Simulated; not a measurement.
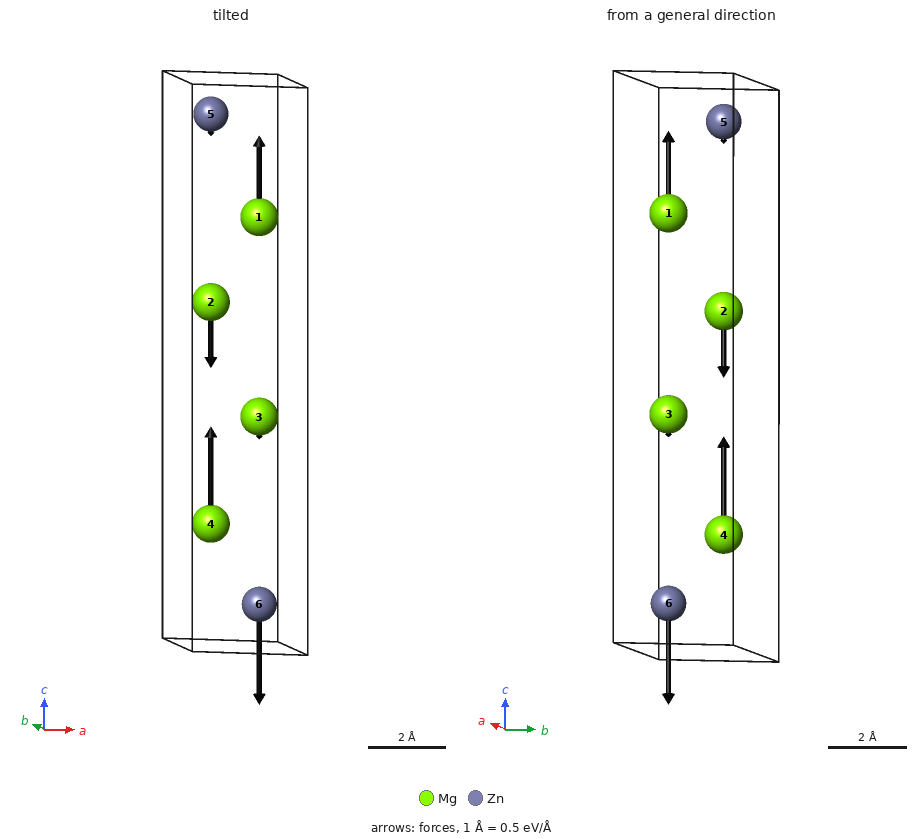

The crystal in a spheres-only representation, seen slightly off an axis and from a general direction. The simulation cell is drawn as a box. The arrows are the computed forces on the atoms.

System: Mg₂Zn. The numbers come from DFT PBE, scalar-relativistic, plane waves, PAW, using plane waves up to 420 eV, Brillouin-zone sampling on a 12×12×2 mesh, Gaussian smearing of 0.1 eV, no spin polarisation.

> Is this an equilibrium geometry?

No. The atoms still feel forces of up to about 1.1 eV/Å, far above a usual threshold of 0.01 to 0.03 eV/Å.

Starting structure: a structure listed in the Materials Project. The cell was then strained or its atoms displaced on purpose. The program was used for an electronic-structure calculation on it.

The PBE single point behind this (6 atoms in its input) took 9.4 s on one thread (processor not recorded). The program was a development build.
